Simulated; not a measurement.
# KBr: the best doping with holes

KBr in the cubic space group Pm3̄m, a = 3.828 Å, at 300 K. The bands were computed in the unnamed code with LDA on 18 × 18 × 18 k-points. Transport follows from them with one relaxation time τ for all states and with bands that stay as they are when carriers are added. The cell was relaxed with the same functional.

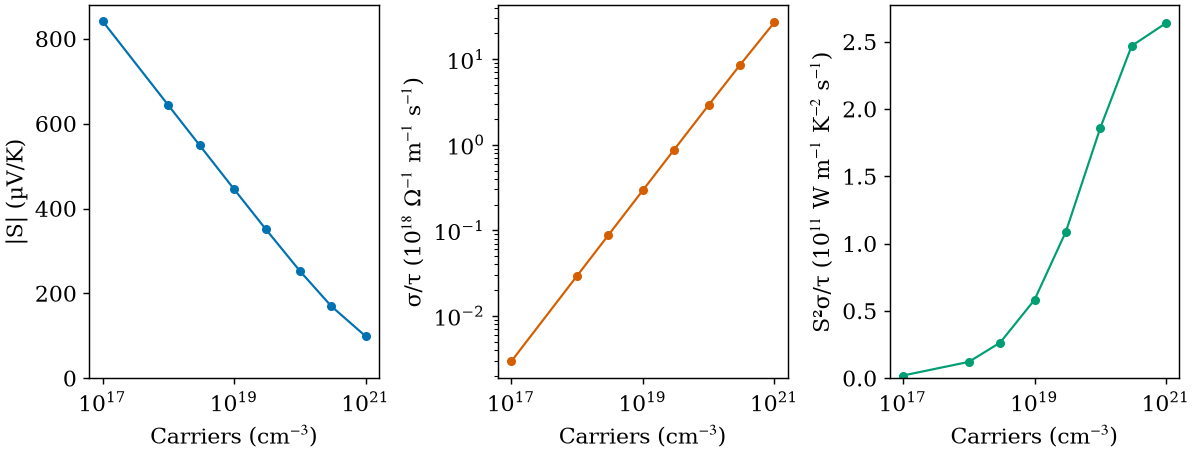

More holes conduct better but lower |S|; S²σ weighs the two. Here S²σ/τ still rises at 10²¹ cm⁻³, the heaviest doping shown, where |S| is 99 µV/K. To turn this into a power factor one needs τ, which these bands don't give: with τ = 10 fs it would be 26 µW cm⁻¹ K⁻². A crystal with so wide a gap can hardly be doped like this; the curves show what its bands alone would give. The bands have no spin–orbit coupling, which in a crystal with Br shifts and splits the band edges somewhat. KBr normally takes another structure (Fm3̄m).

Measured cost of this study's runs, whether or not they are used above (unnamed code, LDA, KBr, 2 atoms, cutoff 420 eV), all on 2 threads of Intel Xeon Platinum 8488C (Sapphire Rapids), shared host:

| run | k-mesh | dense mesh | runs | wall time |
| --- | --- | --- | --- | --- |
| SCF | 4×4×4 | – | 1 | 0.32 s |
| cell relaxation | 6×6×6 | – | 3 | 0.87 to 2.1 s each |
| SCF | 6×6×6 | – | 1 | 0.45 s |
| SCF, dense-mesh levels and bands, from a saved state | 6×6×6 | 18×18×18 | 1 | 2.4 s |
| SCF and states at listed k-points, from a saved state | 6×6×6 | – | 1 | 2.2 s |
